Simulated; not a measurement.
# Structure of YbBi₂ClO₄

YbBi₂ClO₄ in the tetragonal space group P4/mmm, with a = 3.825 Å and c = 8.822 Å. The picture shows the structure after relaxing cell and atoms with PBEsol.

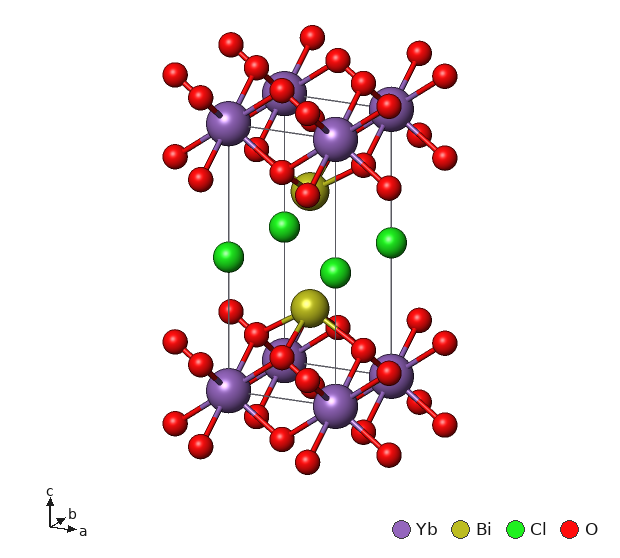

Thin lines mark the conventional cell. Atoms beyond the cell are drawn where they complete the neighbours of those inside.

**By how many O atoms is Yb surrounded, and in which shape?** Eight O, at the corners of a regular cube, 2.34 Å away.

**How many O atoms surround each Bi, and how far away?** Four O, 2.22 Å away.

Cost of the run (cell relaxation, PBEsol, spin-polarised, YbBi2ClO4, 8 atoms, k-mesh 6×6×4, cutoff 420 eV): 71 s of wall time on 8 threads of Intel Xeon at 2.70GHz, shared host.
